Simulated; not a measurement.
# Band structure of P

P (space group Cmce, No. 64), a = 3.316 Å, b = 10.484 Å and c = 4.379 Å. The plot shows bands taken from an LDA calculation by the program (a plane-wave cutoff of 588 eV and 12 × 12 × 8 k-points). Dots are the computed points. Zero is the Fermi level.

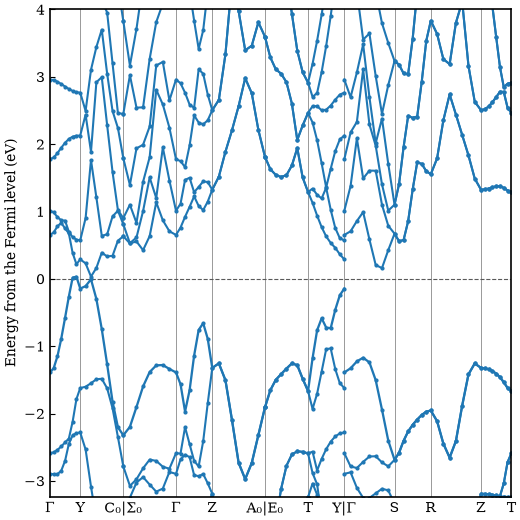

There is no gap: one band passes through the Fermi level on the path. It runs from −2.97 eV between A₀ and Z (about 37 % of the way from A₀) to 0.03 eV between Y and Γ (about 12 % of the way from Y).

Measured cost of the runs behind these results (LDA, P, 4 atoms, k-mesh 12×12×8, cutoff 588 eV), all on 4 threads of Arm Neoverse V2, shared host:

| run | dense mesh | wall time |
| --- | --- | --- |
| SCF | – | 5.5 s |
| SCF, dense-mesh levels and bands, from a saved state | 14×14×10 | 12 s |
